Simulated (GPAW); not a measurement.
## Optical response of BeS

Wanted: where BeS starts to absorb, how strongly, and its refractive index. The cell comes from an older database entry, whose edges can differ from later determinations, mostly by under a per cent.

Method: DFT, PBE, plane-wave PAW (GPAW data sets), scalar-relativistic, RPA, optical limit, in GPAW 26.7.0.

The database entry behind the starting cell differs from later determinations by our own check (0.1 to 0.3 % short, probably kX units), so it need not match the best structure at ambient conditions.

## (1) Set-up

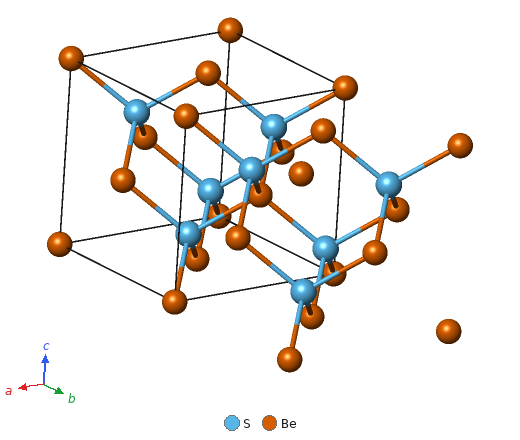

The starting structure, seen from a free direction (sulfur blue, beryllium orange). 1×2×1 cells are drawn. This picture shows the conventional cell, with its axes. Bonds to atoms that aren't drawn are left out. Some periodic images of atoms are drawn too.

## (2) Ground state

First the ground state: is it a metal or has it a gap?

This step: DFT, PBE, plane-wave PAW (GPAW data sets), scalar-relativistic, ground state (GPAW 26.7.0).

Contents of gs.py:

```python
from ase import Atoms
from ase.dft.bandgap import bandgap
from gpaw import GPAW, PW, FermiDirac

atoms = Atoms(['S', 'Be'],
              cell=[[0.000000000000, 2.425000000000, 2.425000000000],
                    [2.425000000000, 0.000000000000, 2.425000000000],
                    [2.425000000000, 2.425000000000, 0.000000000000]],
              scaled_positions=[[0.750000000000, 0.750000000000, 0.750000000000],
                                [0.000000000000, 0.000000000000, 0.000000000000]],
              pbc=[True, True, True])
atoms.calc = GPAW(mode=PW(500), xc='PBE', kpts={'size': (8, 8, 8), 'gamma': True},
                  occupations=FermiDirac(0.05), maxiter=150, txt='gs.txt')
print('energy (eV)', atoms.get_potential_energy())
print('Fermi level (eV)', atoms.calc.get_fermi_level())
print('valence electrons', atoms.calc.get_number_of_electrons())
print('gap (eV)', bandgap(atoms.calc, output=None)[0])
print('direct gap (eV)', bandgap(atoms.calc, direct=True, output=None)[0])
atoms.calc.write('gs.gpw')
```

The run is started by

```
> OMP_NUM_THREADS=1 python gs.py
```

Numbers of over 12 decimals in the logs are rounded to 6 here.

Log:

```text
__  _  _
 | _ |_)|_||  |
 |__||  | ||/\| - 26.7.0

Versions:
  Python: 3.12.14
  ASE:    3.29.0
  Numpy:  2.5.5
  Scipy:  1.18.1
  Libxc:  7.0.0

Input parameters:
  mode=PW(ecut=500.0),
  kpts=MonkhorstPack(size=(8, 8, 8), gamma=True),
  maxiter=150,
  occupations=Occupations(name='fermi-dirac', width=0.05, fixmagmom=False),
  xc=XC(name='PBE')

Diagonalizing LCAO Hamiltonian
Converting LCAO to pw mode

                   S

       Be

Atoms  # Å, Bohr magnetons
|   | symbol |        x |        y |        z |    initial magnetic moments |
| 0 |      S | 3.637500 | 3.637500 | 3.637500 | ( 0.0000,  0.0000,  0.0000) |
| 1 |     Be | 0.000000 | 0.000000 | 0.000000 | ( 0.0000,  0.0000,  0.0000) |

Unit cell  # Å
| periodic |        x |        y |        z |  lengths |    angles |
|      yes | 0.000000 | 2.425000 | 2.425000 | 3.429468 | 60.000000 |
|      yes | 2.425000 | 0.000000 | 2.425000 | 3.429468 | 60.000000 |
|      yes | 2.425000 | 2.425000 | 0.000000 | 3.429468 | 60.000000 |

Number of symmetries: 24
Symmetry operations  # r_c * U_cc + t_c -> r_c
|    | kind |            matrix            |
|  0 |  E   |  1, 0, 0,  0, 1, 0,  0, 0, 1 |
|  1 |  σ   |  1, 0, 0,  0, 0, 1,  0, 1, 0 |
|  2 |  σ   |  1, 0,-1,  0, 1,-1,  0, 0,-1 |
|  3 |  C3  |  1, 0,-1,  0, 0,-1,  0, 1,-1 |
|  4 |  C3  |  1,-1, 0,  0,-1, 1,  0,-1, 0 |
|  5 |  σ   |  1,-1, 0,  0,-1, 0,  0,-1, 1 |
|  6 |  σ   |  0, 1, 0,  1, 0, 0,  0, 0, 1 |
|  7 |  C3  |  0, 1, 0,  0, 0, 1,  1, 0, 0 |
|  8 |  C2  |  0, 1,-1,  1, 0,-1,  0, 0,-1 |
|  9 |  S4  |  0, 1,-1,  0, 0,-1,  1, 0,-1 |
| 10 |  C3  |  0, 0, 1,  1, 0, 0,  0, 1, 0 |
| 11 |  σ   |  0, 0, 1,  0, 1, 0,  1, 0, 0 |
| 12 |  S4  |  0, 0,-1,  1, 0,-1,  0, 1,-1 |
| 13 |  C3  |  0, 0,-1,  0, 1,-1,  1, 0,-1 |
| 14 |  S4  |  0,-1, 1,  1,-1, 0,  0,-1, 0 |
| 15 |  C2  |  0,-1, 1,  0,-1, 0,  1,-1, 0 |
| 16 |  C3  |  0,-1, 0,  1,-1, 0,  0,-1, 1 |
| 17 |  S4  |  0,-1, 0,  0,-1, 1,  1,-1, 0 |
| 18 |  S4  | -1, 1, 0, -1, 0, 1, -1, 0, 0 |
| 19 |  C3  | -1, 1, 0, -1, 0, 0, -1, 0, 1 |
| 20 |  C3  | -1, 0, 1, -1, 1, 0, -1, 0, 0 |
| 21 |  S4  | -1, 0, 1, -1, 0, 0, -1, 1, 0 |
| 22 |  σ   | -1, 0, 0, -1, 1, 0, -1, 0, 1 |
| 23 |  C2  | -1, 0, 0, -1, 0, 1, -1, 1, 0 |

BZ-sampling:
  Number of BZ points: 512
  Number of IBZ points: 29

  Monkhorst-Pack size: [8, 8, 8]
  Monkhorst-Pack shift: [0.0625, 0.0625, 0.0625]

K-points  # in reciprocal-cell coordinates
|     |                                coordinates |     weight |
|   0 | (  0.00000000,   0.00000000,   0.00000000) | 0.00195312 |
|   1 | (  0.12500000,   0.12500000,   0.00000000) | 0.01171875 |
|   2 | (  0.12500000,   0.12500000,   0.12500000) | 0.01562500 |
|   3 | (  0.25000000,   0.12500000,   0.12500000) | 0.02343750 |
|   4 | (  0.25000000,   0.25000000,   0.00000000) | 0.01171875 |
|   5 | (  0.25000000,   0.25000000,   0.12500000) | 0.04687500 |
|   6 | (  0.25000000,   0.25000000,   0.25000000) | 0.01562500 |
|   7 | (  0.37500000,   0.25000000,  -0.37500000) | 0.04687500 |
|   8 | (  0.37500000,   0.25000000,   0.12500000) | 0.04687500 |
|   9 | (  0.37500000,   0.25000000,   0.25000000) | 0.04687500 |
| ... |                                            |            |
|  28 | (  0.50000000,   0.50000000,   0.50000000) | 0.00781250 |

Plane wave coefficients: 740
Cutoff: 500.0 eV

Spin-components: 1 (collinear spins)
Bands:           8
Projectors:      8
Spin-degeneracy: 2
Datatype:        complex128

Parallelization:
  kpt:    1
  domain: 1
  band:   1

Density:
  Valence electrons: 8.0
  Components: 1
  Grid points: [18 18 18]
  Charge: 0.0  # |e|

Potential:
  Grid points: [18 18 18]

species:
  S:
    name:    Sulfur
    id:
    Z:       16.0
    valence: 6
    core:    10
    charge:  0.0  # [|e|]
    compensation charges:
      type: gauss
      rc: 0.24  # [Å]
      lmax: 2
    cutoffs:
      filter: 1.77  # [Å]
      core: 1.66  # [Å]
    projectors
    | kind |    occ | energy [eV] | rcut [Å] |
    |   3s |  2.000 |     -17.254 |    0.974 |
    |   3p |  4.000 |      -7.008 |    0.979 |
    |    s |        |       9.957 |    0.974 |
    |    p |        |      20.203 |    0.979 |
    |    d |        |       0.000 |    0.900 |

    Using partial waves for S as LCAO basis

  Be:
    name:    Beryllium
    id:
    Z:       4.0
    valence: 2
    core:    2
    charge:  0.0  # [|e|]
    compensation charges:
      type: gauss
      rc: 0.25  # [Å]
      lmax: 2
    cutoffs:
      filter: 1.42  # [Å]
      core: 1.77  # [Å]
    projectors
    | kind |    occ | energy [eV] | rcut [Å] |
    |   2s |  2.000 |      -5.610 |    0.794 |
    |   2p |  0.000 |      -2.018 |    0.794 |
    |    s |        |      21.602 |    0.794 |

    Using partial waves for Be as LCAO basis

Reference energy: -11255.804871  # eV

eigensolver:
  PPCG
  Converge bands: occupied
  niter=2

density mixing:
  MSR1-Mixer
  Pratt-step length: 0.05
  Maximum mixing coefficient: 0.75
  Old densities: 10
  SVD Regularization: 0.005
  Good broyden scale: 1.0
  Trust region scale: 1.0
  Backstep threshold: 4.0
  History deletion threshold: 6.0
  Fourier metric: weight=20.0, sigma=0.015

occupation numbers:
  Fermi-Dirac:
    width: 0.0500  # eV

poisson solver:
  ecut: 4000.0  # eV

xc functional:
  name: PBE with 2 nearest neighbor stencil

convergence criteria:
- Maximum [total energy] change in last 3 cyles: 0.0005 eV / valence electron
- Maximum integral of absolute [dens]ity change: 0.0001 electrons / valence electron
- Maximum integral of absolute [eigenst]ate change: 4e-08 eV^2 / valence electron
maximum number of iterations: 150

SCF iterations
|iter     |      energy | eigst |  dens |
|iter:   1||  -10.036568 | -0.09 |       |
|iter:   2||  -10.021500 | -2.33 | -0.93 |
|iter:   3||   -9.914361 | -1.99 | -0.96 |
|iter:   4||   -9.917405 | -3.03 | -1.57 |
|iter:   5||   -9.917951c| -4.34 | -2.17 |
|iter:   6||   -9.917996c| -5.53 | -2.76 |
|iter:   7||   -9.917997c| -7.05 | -3.72 |
|iter:   8||   -9.917998c| -8.04c| -4.18c|

Converged in 8 steps
SCF loop duration: 3.571 s (0.446 s/step)
Energy contributions relative to reference atoms: (reference = -11255.804871)

Energy contributions:
  Kinetic:          11.751271
  Coulomb:         -10.800081
  Zero:             -0.002675
  External:          0.000000
  Xc:              -10.866512
  Entropy:          -0.000000
  Spinorbit:         0.000000
  ----------------------------
  Free energy:      -9.917998
  Extrapolated:     -9.917998

dipole moment: (-1.681659, -1.681659, -1.681659)  # |e|*Ang

Fermi level: 6.560
Eigenvalues  # (at kpt = [0.000, 0.000, 0.000])
| band index |      eig [eV] | occ [0-2] |
|          0 |        -9.013 |     2.000 |
|          1 |         4.692 |     2.000 |
|          2 |         4.692 |     2.000 |
|          3 |         4.692 |     2.000 |
|          4 |        10.337 |     0.000 |
|          5 |        10.337 |     0.000 |
|          6 |        10.337 |     0.000 |
|          7 |        10.567 |     0.000 |

Gap: 3.103 eV
Transition (v -> c):
  (s=0, k=0, n=3, [0.00, 0.00, 0.00]) -> (s=0, k=24, n=4, [0.50, 0.50, 0.00])
Direct/indirect transitions are different
Direct gap: 5.644 eV
Transition at: (s=0, k=0, n=3, [0.00, 0.00, 0.00])

--- standard output ---
energy (eV) -9.917998
Fermi level (eV) 6.560038
valence electrons 8.0
gap (eV) 3.103316
direct gap (eV) 5.644377
```

Run time: 5.7 s. Hardware: 1 thread of Intel Xeon at 2.70GHz, shared host; peak memory 0.13 GiB.

Read-outs, printed or worked out from the files:

| Property | Result |
| --- | --- |
| energy | -9.918 eV |
| Fermi energy | 6.560 eV |
| gap on the k-mesh | 3.103 eV |
| direct gap on the mesh | 5.644 eV |
| electrons | 8 |

There is a gap, 3.10 eV on this mesh (points off the mesh can give less), so no carriers' term is needed.

## (3) Bands for the response

At the fixed density, many empty bands are solved on the mesh of the response, since the spectrum sums over them.

This step: DFT, PBE, plane-wave PAW (GPAW data sets), scalar-relativistic, bands at fixed density (GPAW 26.7.0).

Contents of nscf.py:

```python
from ase.dft.bandgap import bandgap
from gpaw import GPAW, FermiDirac

calc = GPAW('gs.gpw').fixed_density(kpts={'size': (12, 12, 12), 'gamma': True}, nbands=26, convergence={'bands': 20},
                                    occupations=FermiDirac(0.001), txt='nscf.txt')
print('gap (eV)', bandgap(calc, output=None)[0])
print('direct gap (eV)', bandgap(calc, direct=True, output=None)[0])
print('top band over the Fermi level (eV)', min(calc.get_eigenvalues(kpt=k)[19] for k in range(len(calc.get_ibz_k_points()))) - calc.get_fermi_level())
calc.write('full.gpw', mode='all')
```

The run is started by

```
> OMP_NUM_THREADS=1 python nscf.py
```

Log:

```text
Diagonalizing LCAO Hamiltonian
Converting LCAO to pw mode
convergence criteria:
- Maximum integral of absolute [eigenst]ate change: 4e-08 eV^2 / valence electron
maximum number of iterations: 150

SCF iterations
|iter     |      energy | eigst |  dens |
|iter:   1||             | +3.21 |       |
|iter:   2||             | +1.53 |       |
|iter:   3||             | -0.82 |       |
|iter:   4||             | -2.51 |       |
|iter:   5||             | -4.36 |       |
|iter:   6||             | -5.88 |       |
|iter:   7||             | -7.20 |       |
|iter:   8||             | -8.18c|       |
SCF steps: 8
  __  _  _
 | _ |_)|_||  |
 |__||  | ||/\| - 26.7.0

Versions:
  Python: 3.12.14
  ASE:    3.29.0
  Numpy:  2.5.5
  Scipy:  1.18.1
  Libxc:  7.0.0

Input parameters:
  mode=PW(ecut=500.0),
  convergence={'bands': 20},
  gpts=array([18, 18, 18]),
  kpts=MonkhorstPack(size=(12, 12, 12), gamma=True),
  maxiter=150,
  nbands=26,
  occupations=Occupations(name='fermi-dirac', width=0.001, fixmagmom=False),
  parallel={},
  xc=XC(name='PBE')

--- standard output ---
gap (eV) 3.103316
direct gap (eV) 5.644377
top band over the Fermi level (eV) 27.399291
```

The job ended after 26 s (1 thread; peak memory 0.16 GiB).

## (4) Dielectric function, RPA

Transitions between filled and empty bands, summed over the zone, give the optical response, so mesh, band count and broadening shape it.

The induced potential is part of this response.

This step: DFT, PBE, plane-wave PAW (GPAW data sets), scalar-relativistic, RPA, optical limit (GPAW 26.7.0).

Contents of df.py:

```python
from gpaw.response.df import DielectricFunction

df = DielectricFunction('full.gpw', frequencies={'type': 'nonlinear', 'domega0': 0.03, 'omega2': 8},
                        ecut=50,
                        eta=0.15,
                        nbands=20,
                        txt='df.txt')
for direction in ['x', 'z']:
    df.get_dielectric_function(xc='RPA', direction=direction, filename=f'df_{direction}.csv')
```

The run is started by

```
> OMP_NUM_THREADS=1 python df.py
```

Log:

```text
Using integrator: PointIntegrator
NonLinearFrequencyDescriptor(from 0.000 to 47.253 eV, 458 points)
Nonperiodic BCs:  [False False False]
Using integrator: PointIntegrator
NonLinearFrequencyDescriptor(from 0.000 to 47.253 eV, 458 points)
Nonperiodic BCs:  [False False False]

Calculating chi0 body with:
    Ground state adapter containing:
    Number of spins: 1
    Number of kpoints: 1728
    Number of irreducible kpoints: 72
    Number of completely occupied states: 4
    Number of partially occupied states: 4

    Linear response parametrization:
    q_c: [0.0, 0.0, 0.0]
    Number of frequency points: 458
    Planewave cutoff: 50.0
    Number of bands: 20
    Number of planewaves: 15
    Broadening (eta): 0.15

Integrating chi0 body.

Symmetries of q_c:
    Direct symmetries (Uq -> q): 24
    Indirect symmetries (TUq -> q): 24
In total 48 allowed symmetries.

72 groups of equivalent kpoints. 95.833333% reduction.

Integral kind: spectral function

Calculating chi0 optical extensions with:
    Ground state adapter containing:
    Number of spins: 1
    Number of kpoints: 1728
    Number of irreducible kpoints: 72
    Number of completely occupied states: 4
    Number of partially occupied states: 4

    Linear response parametrization:
    Number of frequency points: 458
    Planewave cutoff: 50.0
    Number of bands: 20
    Number of planewaves: 15
    Broadening (eta): 0.15
Integrating chi0 head and wings.

Symmetries of q_c:
    Direct symmetries (Uq -> q): 24
    Indirect symmetries (TUq -> q): 24
In total 48 allowed symmetries.

72 groups of equivalent kpoints. 95.833333% reduction.

Integral kind: spectral function wings
```

Run time: 5.3 s. Hardware: 1 thread; peak memory 0.17 GiB.

Numbers from this step:

- electronic dielectric constant ε∞, mean over x, y and z (by symmetry where fewer were run): 4.943
- main peak of Im epsilon, first axis: 6.914 eV

Some rows of df_x.csv (energy; Re and Im without local fields; Re and Im with them):

```text
0.000000, 5.665560, 0.000000, 4.943275, 0.000000
0.429336, 5.681082, 0.010907, 4.955623, 0.008676
0.878195, 5.731288, 0.022853, 4.995546, 0.018166
1.347938, 5.823813, 0.036645, 5.069058, 0.029096
1.840057, 5.970566, 0.053538, 5.185481, 0.042434
2.356191, 6.190672, 0.075667, 5.359724, 0.059821
2.898142, 6.516500, 0.107036, 5.616880, 0.084323
3.467895, 7.007350, 0.156167, 6.002666, 0.122436
4.067647, 7.785950, 0.244768, 6.611116, 0.190630
4.699832, 9.164333, 0.448208, 7.679686, 0.345830
5.367152, 12.362274, 1.343329, 10.130663, 1.022607
6.072622, 14.531078, 9.142492, 11.850385, 6.892946
6.819608, 7.637894, 18.796295, 7.104849, 14.266034
7.611886, -2.661283, 15.349942, 0.303777, 11.860005
8.453705, -5.003674, 6.995023, -3.129105, 6.648383
9.349861, -2.847890, 6.187047, -0.901308, 5.439644
10.305790, -3.634585, 2.525238, -2.977532, 3.032997
11.327680, -1.350557, 2.716137, -0.604774, 2.270439
12.422601, -1.904090, 1.644371, -1.298330, 1.926781
13.598673, -1.548710, 1.053903, -1.199940, 1.483045
```

Values under the direct gap are tails of Lorentzian lines. The Im ε, E ∥ x or z by photon energy; read off at these points:

| photon energy (eV) | Im ε, E ∥ x or z |
| --- | --- |
| 0 | 0 |
| 1 | 0.0209 |
| 2 | 0.0474 |
| 3 | 0.0900 |
| 4 | 0.181 |
| 5 | 0.508 |
| 6 | 6.41 |
| 7 | 14.1 |
| 8 | 8.31 |
| 9 | 5.00 |
| 10 | 4.47 |
| 11 | 1.87 |
| 12 | 2.46 |
| 13 | 1.55 |

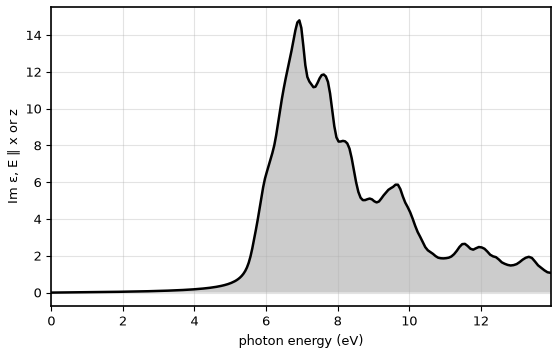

Im ε, E ∥ x or z, plotted against photon energy.

Table of Re ε, E ∥ x or z by photon energy:

| photon energy (eV) | Re ε, E ∥ x or z |
| --- | --- |
| 0 | 4.94 |
| 1 | 5.01 |
| 2 | 5.23 |
| 3 | 5.68 |
| 4 | 6.53 |
| 5 | 8.50 |
| 6 | 12.0 |
| 7 | 2.94 |
| 8 | -1.89 |
| 9 | -1.32 |
| 10 | -3.06 |
| 11 | -1.23 |
| 12 | -1.14 |
| 13 | -0.684 |

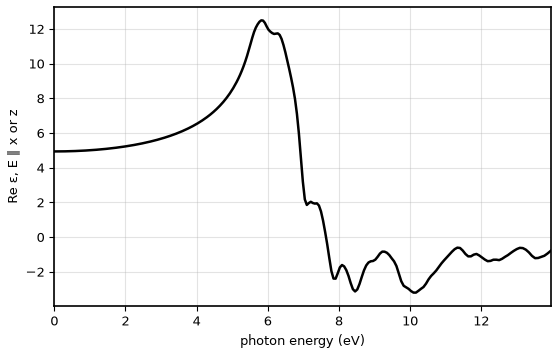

Re ε, E ∥ x or z, plotted against photon energy.

The loss function −Im 1/ε at q → 0, E ∥ x or z has structure finer than the step of the table below, so its rows give means over 0.5 eV, whole bins alone (the curve runs from 0 to 14.0 eV). Peaks (eV: height): 11.25: 0.431, 13.00: 0.540.

Values under the direct gap are tails of Lorentzian lines. Table of loss function −Im 1/ε at q → 0, E ∥ x or z by energy loss; means over each step:

| energy loss (eV) | loss function −Im 1/ε at q → 0, E ∥ x or z |
| --- | --- |
| 0.5 | 4.1e-4 |
| 1.0 | 8.3e-4 |
| 1.5 | 0.00127 |
| 2.0 | 0.00173 |
| 2.5 | 0.00223 |
| 3.0 | 0.00280 |
| 3.5 | 0.00345 |
| 4.0 | 0.00424 |
| 4.5 | 0.00532 |
| 5.0 | 0.00710 |
| 5.5 | 0.0137 |
| 6.0 | 0.0331 |
| 6.5 | 0.0470 |
| 7.0 | 0.0693 |
| 7.5 | 0.0854 |
| 8.0 | 0.108 |
| 8.5 | 0.138 |
| 9.0 | 0.187 |
| 9.5 | 0.167 |
| 10.0 | 0.153 |
| 10.5 | 0.205 |
| 11.0 | 0.366 |
| 11.5 | 0.364 |
| 12.0 | 0.339 |
| 12.5 | 0.378 |
| 13.0 | 0.507 |
| 13.5 | 0.419 |

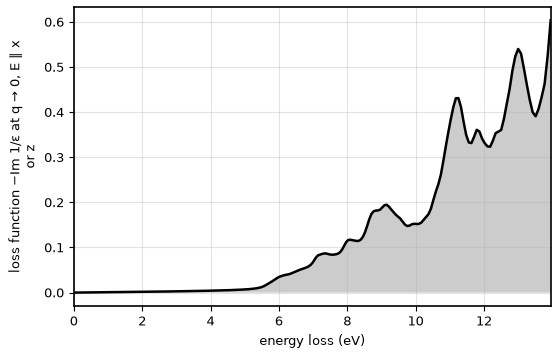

Loss function −Im 1/ε at q → 0, E ∥ x or z against energy loss.

Values under the direct gap are tails of Lorentzian lines. The Im ε, E ∥ x or z by photon energy; read off at these points:

| photon energy (eV) | without local fields | with local fields |
| --- | --- | --- |
| 0.0 | 0 | 0 |
| 1.0 | 0.0263 | 0.0209 |
| 2.0 | 0.0598 | 0.0474 |
| 3.0 | 0.114 | 0.0900 |
| 4.0 | 0.232 | 0.181 |
| 5.0 | 0.662 | 0.508 |
| 6.0 | 8.57 | 6.41 |
| 6.9 | 19.2 | 14.7 |
| 7.0 | 18.1 | 14.1 |
| 8.0 | 9.97 | 8.31 |
| 9.0 | 5.99 | 5.00 |
| 10.0 | 3.80 | 4.47 |
| 11.0 | 2.05 | 1.87 |
| 12.0 | 2.33 | 2.46 |
| 13.0 | 1.60 | 1.55 |

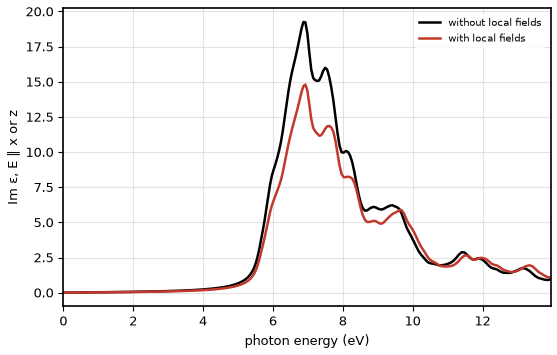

Im ε, E ∥ x or z against photon energy.

Table of refractive index n and extinction k by photon energy:

| photon energy (eV) | n | k |
| --- | --- | --- |
| 0 | 2.22 | 0 |
| 1 | 2.24 | 0.00466 |
| 2 | 2.29 | 0.0104 |
| 3 | 2.38 | 0.0189 |
| 4 | 2.56 | 0.0353 |
| 5 | 2.92 | 0.0870 |
| 6 | 3.58 | 0.895 |
| 7 | 2.95 | 2.40 |
| 8 | 1.82 | 2.28 |
| 9 | 1.39 | 1.80 |
| 10 | 1.09 | 2.06 |
| 11 | 0.709 | 1.32 |
| 12 | 0.887 | 1.39 |
| 13 | 0.710 | 1.09 |

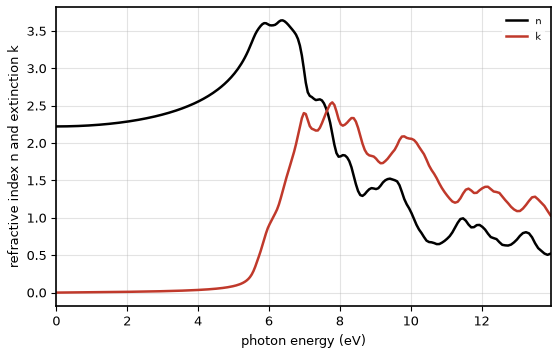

Refractive index n and extinction k against photon energy.

From ε follow the optical constants at some laser and lamp lines:

| wavelength (nm) | n | k | R (%) | 1/α |
| --- | --- | --- | --- | --- |
| 1550 | 2.23 | 0.004 | 14.5 | 33 µm |
| 1064 | 2.24 | 0.005 | 14.7 | 15 µm |
| 800 | 2.26 | 0.008 | 15.0 | 8.4 µm |
| 633 | 2.28 | 0.010 | 15.3 | 5.0 µm |
| 405 | 2.39 | 0.020 | 16.8 | 1.6 µm |
| 308 | 2.56 | 0.036 | 19.2 | 681 nm |
| 193 | 3.63 | 1.420 | 38.1 | 11 nm |

Below the direct gap, k and the depth come from the tails of the Lorentzian lines, not from transitions.

Rows near the edge hang on the gap, which this functional as a rule makes too small, and phonon-assisted absorption is left out.

## (5) Summary of results

| Quantity | Value |
| --- | --- |
| electronic dielectric constant ε∞, mean over x, y and z (by symmetry where fewer were run) (RPA) | 4.94 |
| main peak of Im epsilon, first axis | 6.91 eV |

**Reading.** At this level (PBE, RPA) BeS has ε∞ = 4.94 and n = 2.23 at 1550 nm, and Im ε peaks at 6.9 eV. On the mesh the gap is 3.10 eV and the least direct gap 5.64 eV, so on this mesh the band edges lie at different points. Local fields change the static value along x from 5.67 to 4.94 (-13 %). Distinct maxima of Im ε, read by a parabola through the highest points, lie at 6.91 eV (15), 7.60 eV (12), 9.65 eV (5.9) and 11.53 eV (2.7). Excitons and phonon-assisted transitions are missing; PBE gaps are as a rule too small, which pulls the onset down and ε∞ up. The sum runs over mesh points, so small or evenly spaced maxima can still be ripples of the mesh.

[Machine, clock and banner lines and Python warnings are left out of the logs.]

[Logs are printed without paths, hosts, clocks, repeated set-up lines and the standing remarks that a program may print on its own settings, such as how far it seeks lower states.]

[Hosts, paths, dates, database ids (printed as entryN), source tags and the programs' standing remarks are cut or masked in the printed files.]
